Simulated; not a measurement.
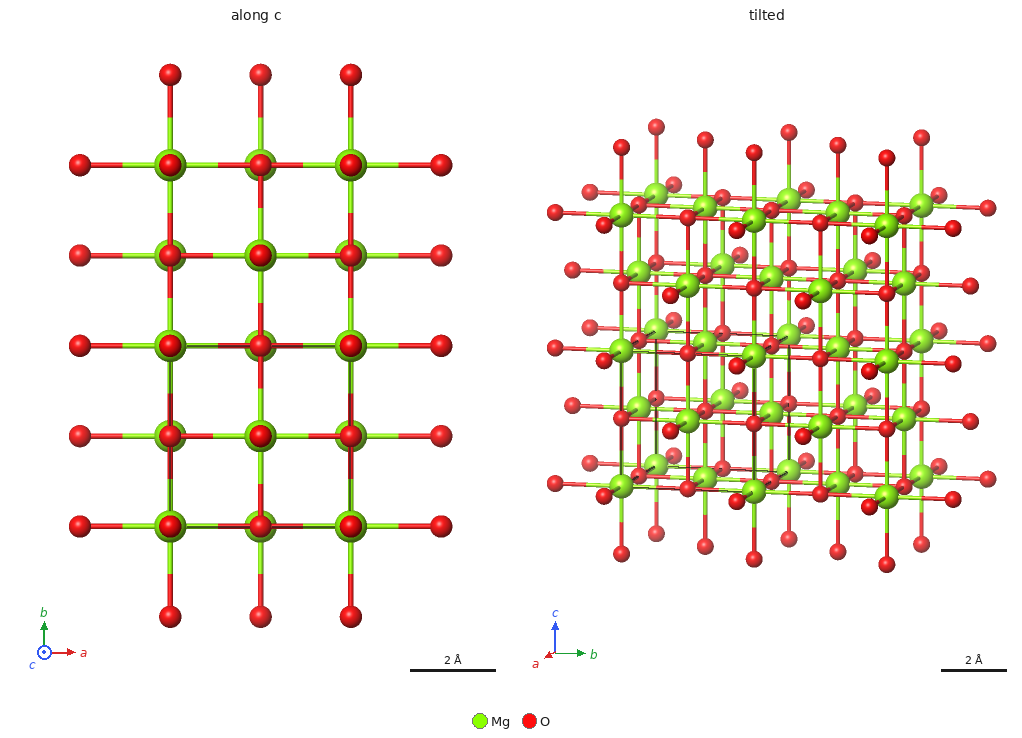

A ball-and-stick rendering, viewed along the c axis and slightly off an axis. The solid box is one conventional unit cell, and 1×2×2 cells are shown. A few atoms beyond the faces are included.

MgO, space group Fm-3m (No. 225), a = 4.28 Å, b = 4.28 Å, c = 4.28 Å, α = 90.00°, β = 90.00°, γ = 90.00°.

Theory: DFT PBE, scalar-relativistic, plane waves, PAW. Numerical settings: a cutoff energy of 420 eV, k-points about 0.26 Å⁻¹ apart, no spin polarisation.

Is the electronic structure metallic or gapped?

An insulator at this level, with a gap of 4.27 eV on the k-mesh (the true edges may lie between mesh points, so the gap can be somewhat smaller).

The cell started as a measured structure from the Crystallography Open Database. It was relaxed with the program, DFT PBE, scalar-relativistic, plane waves, PAW under a constraint or pressure on the cell, so some stress remains.

Run time: the PBE cell relaxation behind this (2 atoms in its input) took 6.9 s of wall time on one thread of Arm Neoverse V1, with a peak memory of 0.26 GiB. The host was shared with other jobs. The program was a development build.
